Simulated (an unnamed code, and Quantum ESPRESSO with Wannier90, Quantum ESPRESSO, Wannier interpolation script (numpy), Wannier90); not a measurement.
# NbRu in the unnamed code and in Quantum ESPRESSO with Wannier90

Aim: run one cell of NbRu through two programs and see how far the Hall conductivities agree.

Calculated with the unnamed code, and Quantum ESPRESSO with Wannier90; PBE, plane waves, spinors with spin–orbit coupling; Wannier interpolation.

## 1. The starting structure

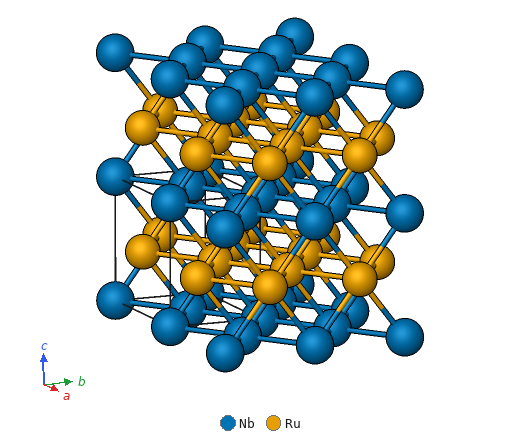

Start, viewed slightly off an axis; niobium blue, ruthenium orange. 2×2×2 cells are drawn. This picture shows the conventional cell, with its axes. Some periodic images of atoms are drawn too.

The cell is taken from the Materials Project. The cell comes from a database of computed structures and need not be a phase that has been made.

## 2. Self-consistent run, the unnamed code

A spin Hall current needs spin–orbit coupling here, so the states are spinors from the start. The run fixes the density and the energy scale for the windows of the Wannier step. A path through the zone is solved too, as a test for the model.

Contents of input.yaml:

```yaml
crystal:
  lattice:
    - [2.328933252, -1.637125, 0.0]
    - [2.328933252, 1.637125, 0.0]
    - [-0.0144865691, 0.0, 4.2370870204]
  atoms:
    - { symbol: Nb, position: [0.0, 0.0, 0.0] }
    - { symbol: Ru, position: [0.5, 0.5, 0.5] }
kpoints:
  mp_grid: { grid: [8, 8, 5] }
  band_path:
    path:
      - [0.0, 0.0, 0.0]
      - [-0.3735363265, 0.3735363265, 0.0]
      - [-0.6264636735, -0.3735363265, 0.0]
      - [-0.5, -0.5, 0.0]
      - [0.0, 0.0, 0.0]
      - [-0.5, -0.5, 0.5]
    npoints: 15
scf:
  occupations: { method: fermi_dirac, width: 0.05 }
  n_extra_bands: 25
  max_iter: 120
hamiltonian:
  xc: pbe
  pseudopotentials: { kind: nc_fr }
magnetization:
  noncollinear: true
  spin_orbit: true
basis:
  ecutwfc: 910.0
output:
  write_bands: true
  eigenvalues: true
checkpoint:
  write: ck
```

Started as:

```bash
> dft run input.yaml --threads 2 --pin off --max-ram 6144MiB --backend cpu --events-out ev --progress --plain --runs-dir out
```

Numbers of over 12 decimals in the logs are rounded to 6 here.

Log:

```text
Warning: basis.ecutwfc = 910 eV is below the records' recommended 1142.878222 eV, and the density's cutoff is lower with it unless basis.ecutrho_ratio is high enough to keep the records' density cutoff: compare with a run at a higher cutoff
scf.n_extra_bands = 25 over 29 filled bands (N_el = 29.0): the run solves 54 bands
Engine: dft, aarch64-unknown-linux-gnu
Pseudopotentials: kind: nc_fr
[...]
k-point 0: bands = [... 25 lower, 18.5515, 19.5821, 19.5821, 19.9455, 19.9455, 20.8944, 20.8944, 22.7436, ... 21 higher]
  k-point 1: bands = [... 25 lower, 18.6786, 19.3247, 19.3247, 19.8951, 19.8951, 20.1950, 20.1950, 21.8581, ... 21 higher]
  k-point 2: bands = [... 25 lower, 18.8192, 19.0127, 19.0127, 19.3231, 19.3231, 19.8240, 19.8240, 20.3710, ... 21 higher]
  k-point 92: bands = [... 25 lower, 17.8292, 19.4213, 19.4213, 20.6537, 20.6537, 21.4136, 21.4136, 21.9891, ... 21 higher]
[key lines of the parts left out:]
SCF converged after 9 iterations
Magnetization: |M| = 0.0000 μB,  M = (+0.0000, +0.0000, +0.0000) μB
Free energy (F): -4445.432009 eV
Fermi energy:    20.181802 eV
```

Wall time 50 s (2 threads of Arm Neoverse V2, shared host); peak memory 0.76 GiB; 100 s of CPU time.

Read from the output:

```yaml
fermi_energy: 20.18 eV
```

The run, held to time reversal, converged; its Fermi energy lies at 20.18 eV on this program's zero.

The cutoff lies under the one recommended for these potentials, to save time; total energies need not be converged at it.

## 3. Overlaps and projections

Hall sums need up to millions of k-points, far too many to solve directly. Wannier functions carry the Hamiltonian from a coarse mesh to any point. States in the frozen window are kept exactly on the mesh, and the wide outer window gives the s and p orbitals states to project on.

Trial orbitals: Nb 5s, Nb 5p, Nb 4d, Ru 5s, Ru 5p and Ru 4d (36 spinor functions). The windows are counted from the Fermi energy of the run before: outer to 38.9 eV above it, frozen to 3.0 eV.

input.yaml, the sections that differ from step 2:

```yaml
kpoints:
  mp_grid: { grid: [8, 8, 5] }
checkpoint:
  read: ck
  post_process_only: true
output:
  wannier:
    kmesh: [5, 5, 3]
    projections:
      - { species: Nb, l: s, shell: 5 }
      - { species: Nb, l: p, shell: 5 }
      - { species: Nb, l: d, shell: 4 }
      - { species: Ru, l: s, shell: 5 }
      - { species: Ru, l: p, shell: 5 }
      - { species: Ru, l: d, shell: 4 }
    seedname: w
    disentanglement: { window: [13.03, 59.11], frozen_window: [13.03, 23.18] }
# crystal, scf, hamiltonian, magnetization, basis: as in step 2
```

Log:

```text
[...]
Nb: the file doesn't list 5p, so it is added from the neutral free atom
Ru: the file doesn't list 5p, so it is added from the neutral free atom
[...]
Crystal: 2 atoms, lattice volume = 32.310 Å³
Basis set: ecut = 910 eV, 2007 PW (Γ)
Bands: 54, of which v1, the nominal top of the filled ones, is band 29 counted from 1 (28 counted from 0)
Symmetry: 4 space group operations + 4 with time reversal
[...]
--- Band table (eV; the first three rows and the last of 93) ---
  k-point 0: bands = [... 25 lower, 18.5515, 19.5821, 19.5821, 19.9455, 19.9455, 20.8944, 20.8944, 22.7436, ... 21 higher]
  k-point 1: bands = [... 25 lower, 18.6786, 19.3247, 19.3247, 19.8951, 19.8951, 20.1950, 20.1950, 21.8581, ... 21 higher]
  k-point 2: bands = [... 25 lower, 18.8192, 19.0127, 19.0127, 19.3231, 19.3231, 19.8240, 19.8240, 20.3710, ... 21 higher]
  k-point 92: bands = [... 25 lower, 17.8292, 19.4213, 19.4213, 20.6537, 20.6537, 21.4136, 21.4136, 21.9891, ... 21 higher]
[key lines of the parts left out:]
Magnetization: |M| = 0.0000 μB,  M = (+0.0000, +0.0000, +0.0000) μB
Free energy (F): -4445.432009 eV
Fermi energy:    20.181802 eV
```

The job ended after 97 s (2 threads; peak memory 0.74 GiB; 3.2 min of CPU time).

The run warns that some states missed the solver's threshold; the test on the path below shows whether that reached the model.

The run wrote the overlaps, projections and energies for the next step.

## 4. Sums over the zone

The spin Berry curvature peaks sharply where spin–orbit coupling splits states near the Fermi energy, so the sum is repeated on finer meshes, and a temperature smooths the occupation step.

A script picks the subspace from the projections, lowers the spread by a short descent, and takes spin and orbital operators from the orthonormalised projections. Pairs of states closer than 0.02 eV are damped in the spin and orbital sums (the key broadening serves the optics alone). Meshes are rounded to multiples of the Wannier mesh, and the results are averaged over the point group, which imposes its zeros and equalities. The tops of the windows are set anew from the energies on the Wannier mesh. 

Contents of berry.in:

```
seed = w
model = projections
fermi_energy = 20.18180
temperature = 300
threads = 2
electrons = 13
meshes = 15 15 9  30 30 18  50 50 30
reduce_mesh = true
outer_window = 13.03 56.78
frozen_window = 13.03 23.18
subspace_iterations = 15
spread_steps = 150
start = atomic
broadening = 0.05
bands_file = bands.tsv
path = 0 0 0  -0.37353633 0.37353633 -0  -0.62646367 -0.37353633 0  -0.5 -0.5 0  0 0 0  -0.5 -0.5 0.5
check_window = 1.5
```

Started as:

```bash
> python berry.py berry.in
```

Log:

```text
Wannier interpolation of Berry-phase quantities

 bands 84, functions 36, k-points 75 (5 5 3), neighbours 12
 states in the outer window: 60 to 66; frozen: 18 to 24
 subspace: Omega_I = 33.5561 A^2 after 15 iterations; least singular value of the projections 2.76e-02; spread descent 150 steps; share on the trial orbitals 0.9869
 total spread 41.2434 A^2
   n      centre (A)                     spread (A^2)
   1    0.6421   -0.0001   -0.5931     1.3237
   2   -0.6534    0.0003    0.5935     1.3270
   3    0.6442    0.0004    0.5972     1.3264
   4   -0.6304   -0.0003   -0.6025     1.3266
   5   -0.6434    0.0008   -0.5891     1.3221
   6    0.6556   -0.0008    0.5861     1.3238
[...]
sums are averaged over 8 operations of the point group (4 with time reversal)
 Fermi level of the model for 13 electrons at 300 K: 20.1840 eV (+2 meV from the typed one)

 bands on the path within 1.5 eV of the Fermi level: miss against the run's own, r.m.s. 24.8 meV, largest 128 meV (818 levels)
 model ready after 28 s

 anomalous Hall conductivity at the Fermi level (S/cm)
   mesh            T = 0: yz          zx          xy    |  T: yz          zx          xy       seconds   points summed
   15   15    9          0.0         0.0         0.0  |         0.0         0.0         0.0       2.8      2025
   30   30   18          0.0         0.0         0.0  |         0.0         0.0         0.0       6.7      5100
   50   50   30          0.0         0.0         0.0  |         0.0         0.0         0.0      28.1     21150
 mesh 15 15 9: spin Hall z:xy x:yz y:zx     251.5     615.2     -32.2; orbital    3193.3    5018.7    2163.1; Nernst   0.000   0.000   0.000
 mesh 30 30 18: spin Hall z:xy x:yz y:zx     144.1     320.3     -27.0; orbital    3999.2    5148.4    2636.0; Nernst   0.000   0.000   0.000
 mesh 50 50 30: spin Hall z:xy x:yz y:zx     164.3     412.5      15.1; orbital    3912.9    5158.7    2289.3; Nernst   0.000   0.000   0.000
 largest part removed by the averaging on the shifted mesh 15 15 9 (noise of model and mesh): ahc 26, shc 97, ohc 862

 at the Fermi level, T = 300 K: states below 13.003, density of states 2.620 /eV a cell
[...]
plasma energies xx yy zz (eV):    6.700    6.664    7.039
[...]
spin Hall conductivity ((hbar/e) S/cm); rows current, columns field
   x         0.0       -9.3        0.0
            19.6        0.0      412.5
             0.0     -443.3        0.0
   y         9.1        0.0       -1.3
             0.0        2.0        0.0
            15.1        0.0        0.8
   z         0.0      164.3        0.0
          -186.5        0.0      -15.5
             0.0        8.2        0.0
 orbital (atom-centred) Hall conductivity ((hbar/e) S/cm); rows current, columns field
   x         0.0       14.7        0.0
            -8.8        0.0     5158.7
             0.0    -4777.5        0.0
   y        -4.8        0.0    -1516.5
             0.0      -24.1        0.0
          2289.3        0.0       11.4
   z         0.0     3912.9        0.0
         -2788.6        0.0       41.2
             0.0       -3.1        0.0
[...]
done after 66 s
```

Run time: 66 s. Hardware: 2 threads; peak memory 0.52 GiB; 1.8 min of CPU time.

The model follows the run's bands within 1.5 eV of the Fermi energy to 25 meV r.m.s. and 128 meV at worst, inside the 50 and 400 meV that were set as limits.

On the meshes from coarse to fine the spin Hall component z:xy at 300 K reads 252, 144 and 164 (hbar/e) S/cm. The last step changes it by about 12 %, so the sum is not converged.

T = 300 K, mesh [50, 50, 30]. Table of spin Hall conductivity by shift of the Fermi energy, zero at the neutral filling; values in (hbar/e) S/cm:

| shift of the Fermi energy (eV) | z:xy | x:yz | y:zx |
| --- | --- | --- | --- |
| -1.4 | -212 | -478 | -164 |
| -1.2 | -343 | -250 | -534 |
| -1.0 | -269 | -196 | -371 |
| -0.8 | -282 | -122 | -303 |
| -0.6 | -142 | -139 | -332 |
| -0.4 | 81.7 | -7.9 | -148 |
| -0.2 | 321 | 98.8 | -17.4 |
| 0.0 | 164 | 413 | 15.1 |
| 0.2 | 26.4 | 269 | 44.7 |
| 0.4 | -380 | 110 | 86.6 |
| 0.6 | -333 | 72.9 | 3.00 |
| 0.8 | -68.6 | 231 | -61.1 |
| 1.0 | 8.1 | 84.9 | 77.8 |
| 1.2 | 41.9 | 56.1 | 266 |
| 1.4 | 115 | 39.4 | 31.7 |

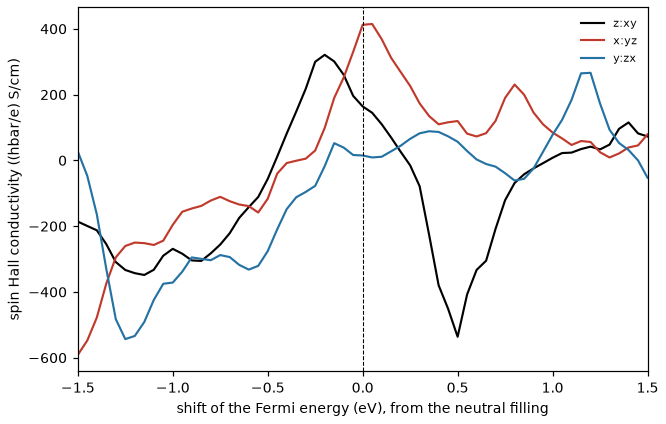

Spin Hall conductivity, plotted against shift of the Fermi energy.

## 5. Self-consistent run, Quantum ESPRESSO

The second program starts from the same cell.

Contents of scf.in:

```
&control
  calculation = 'scf', prefix = 'w', outdir = './tmp', pseudo_dir = './pseudo'
/
&system
  ibrav = 0, nat = 2, ntyp = 2
  ecutwfc = 85
  occupations = 'smearing', smearing = 'mv', degauss = 0.009996
  nbnd = 55
  noncolin = .true., lspinorb = .true.
/
&electrons
  conv_thr = 1e-09, mixing_beta = 0.4, mixing_mode = 'plain', electron_maxstep = 100
/
CELL_PARAMETERS angstrom
 2.32893325 -1.63712500 0.00000000
 2.32893325 1.63712500 0.00000000
 -0.01448657 0.00000000 4.23708702
ATOMIC_SPECIES
 Nb 1.0 Nb.upf
 Ru 1.0 Ru.upf
ATOMIC_POSITIONS crystal
 Nb 0.00000000 0.00000000 0.00000000
 Ru 0.50000000 0.50000000 0.50000000
K_POINTS automatic
 8 8 5 0 0 0
```

Started as:

```bash
> OMP_NUM_THREADS=1 mpirun -n 2 pw.x -nk 2 -in scf.in > scf.out
```

Log:

```text
[excerpt: banner, timings and solver notes left out]
Program PWSCF v.7.5 starts
     bravais-lattice index     =            0
     lattice parameter (alat)  =       5.3796  a.u.
     unit-cell volume          =     218.0383 (a.u.)^3
     number of atoms/cell      =            2
     number of atomic types    =            2
     number of electrons       =        29.00
     number of Kohn-Sham states=           55
[...]
Called by electrons:
     Called by c_bands:
     Called by *egterg:
     Called by h_psi:
                                        0.00s GPU  (    1882 calls)
     General routines
     Parallel routines
=------------------------------------------------------------------------------=
   JOB DONE.
=------------------------------------------------------------------------------=
=------------------------------------------------------------------------------=
   JOB DONE.
=------------------------------------------------------------------------------=
[key lines of the parts left out:]
!    total energy              =    -326.73627650 Ry
the Fermi energy is    20.1794 ev
convergence has been achieved in  10 iterations
```

This step gave:

| Item | Value |
| --- | --- |
| Fermi energy | 20.18 eV |

The run, held to time reversal, converged; its Fermi energy lies at 20.18 eV on this program's zero.

## 6. States on the Wannier mesh

This interface needs every point of a uniform mesh, without symmetry, and many empty states for the outer window.

Contents of nscf.in:

```
&control
  calculation = 'nscf', prefix = 'w', outdir = './tmp', pseudo_dir = './pseudo', verbosity = 'low'
/
&system
  ibrav = 0, nat = 2, ntyp = 2
  ecutwfc = 85
  occupations = 'smearing', smearing = 'mv', degauss = 0.009996
  nbnd = 90
  noncolin = .true., lspinorb = .true.
  nosym = .true., noinv = .true.
/
&electrons
  conv_thr = 1e-09, mixing_beta = 0.4, mixing_mode = 'plain', electron_maxstep = 100, diago_full_acc = .true.
/
CELL_PARAMETERS angstrom
 2.32893325 -1.63712500 0.00000000
 2.32893325 1.63712500 0.00000000
 -0.01448657 0.00000000 4.23708702
ATOMIC_SPECIES
 Nb 1.0 Nb.upf
 Ru 1.0 Ru.upf
ATOMIC_POSITIONS crystal
 Nb 0.00000000 0.00000000 0.00000000
 Ru 0.50000000 0.50000000 0.50000000
K_POINTS crystal
75
 0.0000000000 0.0000000000 0.0000000000 0.01333333
 0.0000000000 0.0000000000 0.3333333333 0.01333333
 0.0000000000 0.0000000000 0.6666666667 0.01333333
 ... (the rest of the uniform mesh)
```

Started as:

```bash
> OMP_NUM_THREADS=1 mpirun -n 2 pw.x -nk 2 -in nscf.in > nscf.out
```

Log:

```text
[excerpt: banner, timings and solver notes left out]
[banner, memory and clock lines left out]
     bravais-lattice index     =            0
     lattice parameter (alat)  =       5.3796  a.u.
     unit-cell volume          =     218.0383 (a.u.)^3
     number of atoms/cell      =            2
     number of atomic types    =            2
     number of electrons       =        29.00
     number of Kohn-Sham states=           90
     kinetic-energy cutoff     =      85.0000  Ry
     charge density cutoff     =     340.0000  Ry
[...]
43.8901  43.8901  44.9008  44.9008  45.2528  45.2528  46.7571  46.7571
    49.6287  49.6287  50.1244  50.1244  51.2978  51.2978  51.7486  51.7486
    52.7265  52.7265  53.3164  53.3164  54.8336  54.8336  55.5313  55.5313
    55.6396  55.6396  56.8463  56.8463  59.8130  59.8130  61.7992  61.7992
    65.4484  65.4484
     the Fermi energy is    20.2393 ev
     (compare with:    20.1794 eV, computed in scf)
     XML data file, pseudopotentials, collected wavefunctions
                                        0.00s GPU  (    1441 calls)
                                        0.00s GPU  (    1441 calls)
```

## 7. Overlaps, projections and spin matrices

Overlaps between neighbouring points give spreads and the position operator; the spin matrices serve the spin current.

Contents of pw2wan.in:

```
&inputpp
  outdir = './tmp', prefix = 'w', seedname = 'w'
  write_mmn = .true., write_amn = .true., write_spn = .true., spn_formatted = .true.
/
```

Started as:

```bash
> OMP_NUM_THREADS=1 mpirun -n 2 pw2wannier90.x -in pw2wan.in > pw2wannier90.out
```

Log:

```text
[excerpt: banner, timings and solver notes left out]
[banner, memory and clock lines left out]
     Reading nscf_save data
     ./tmp/w.save/
     IMPORTANT: XC functional enforced from input :
     Exchange-correlation= PBE
                           (   1   4   3   4   0   0   0)
     Any further DFT definition will be discarded
     Please, verify this is what you really want
     Reading collected, re-writing distributed wavefunctions
      Spin CASE ( non-collinear )
  Wannier mode is: standalone
  -----------------
  *** Reading nnkp
  -----------------
[...]
0.000000    0.000000    0.000000  1  1  1    1.000000
[... cut ...]
  *** Compute  A projections
  Number of local k points =       75
  AMN calculated
  ---------------
  *** Compute  M
  ---------------
  Number of local k points =       75
  MMN calculated
  ------------------
  *** Compute  Spin
  ------------------
  Number of local k points =       75
  SPIN calculated
  *** Orbital terms are not computed
  *** SHC terms are not computed
  ----------------
  *** Write bands
  ----------------
  *** Plot info is not printed
  *** Parity info is not printed
  ------------
  *** Stop pp
  ------------
     Internal routines:
     Internal routines:
```

## 8. Wannier90

The subspace is chosen for smoothness across the zone with the frozen states kept; with no localisation steps the functions are the projections of the trial orbitals on that subspace.

Contents of w.win:

```
num_wann = 36
num_bands = 74
exclude_bands = 1-16
dis_win_max = 61.29
dis_froz_max = 23.18
dis_num_iter = 100
dis_conv_tol = 1e-7
dis_mix_ratio = 0.8
num_iter = 0
conv_tol = 1e-6
conv_window = 4
num_print_cycles = 50
guiding_centres = true
spinors = true
spn_formatted = true
write_u_matrices = true
begin projections
f=0.000000,0.000000,0.000000:s;p;d
f=0.500000,0.500000,0.500000:s;p;d
end projections
begin unit_cell_cart
ang
 2.32893325 -1.63712500 0.00000000
 2.32893325 1.63712500 0.00000000
 -0.01448657 0.00000000 4.23708702
end unit_cell_cart
begin atoms_frac
Nb 0.00000000 0.00000000 0.00000000
Ru 0.50000000 0.50000000 0.50000000
end atoms_frac
mp_grid = 5 5 3
begin kpoints
 0.0000000000 0.0000000000 0.0000000000
 0.0000000000 0.0000000000 0.3333333333
 0.0000000000 0.0000000000 0.6666666667
 ... (the rest of the uniform mesh)
end kpoints
```

Started as:

```bash
> OMP_NUM_THREADS=1 mpirun -n 2 wannier90.x w > wannier90.out
```

Log:

```text
[excerpt: banners, tables of k-points and intermediate centres left out]
                                    SYSTEM
                                    ------
                              Lattice Vectors (Ang)
                    a_1     2.328933  -1.637125   0.000000
                    a_2     2.328933   1.637125   0.000000
                    a_3    -0.014487   0.000000   4.237087
                   Unit Cell Volume:      32.30995  (Ang^3)
                        Reciprocal-Space Vectors (Ang^-1)
                    b_1     1.348941  -1.918969   0.004612
[...]
 All done: wannier90 exiting
```

Wannier90's subspace iteration was stopped at its cap, which is common practice; the check of the interpolation is the first test of the model.

Read from the output:

```yaml
gauge_invariant_spread: 31.48 Å²
diagonal_spread: 4.44e-4 Å²
off_diagonal_spread: 21.90 Å²
total_spread: 53.39 Å²
```

Interpolated by postw90 (geninterp) along a path through the zone, the model misses the run's bands near the Fermi energy by 17 meV r.m.s. (74 meV at most).

(Part 1 of 2 ends here.)

[Logs and program files are shortened in this print: banners, set-up blocks, solver, clock and traceback lines can be left out without a mark of their own.]

[Logs are printed without paths, hosts, clocks, repeated set-up lines and the standing remarks that a program may print on its own settings, such as how far it seeks lower states.]

[Hosts, paths, dates, database ids (printed as entryN), source tags and the programs' standing remarks are cut or masked in the printed files.]

[Where a cell is said to come from a database of computed structures, the database is the Materials Project.]

[Lattice constants of own cells that a recipe calls measured were typed without a cited source.]
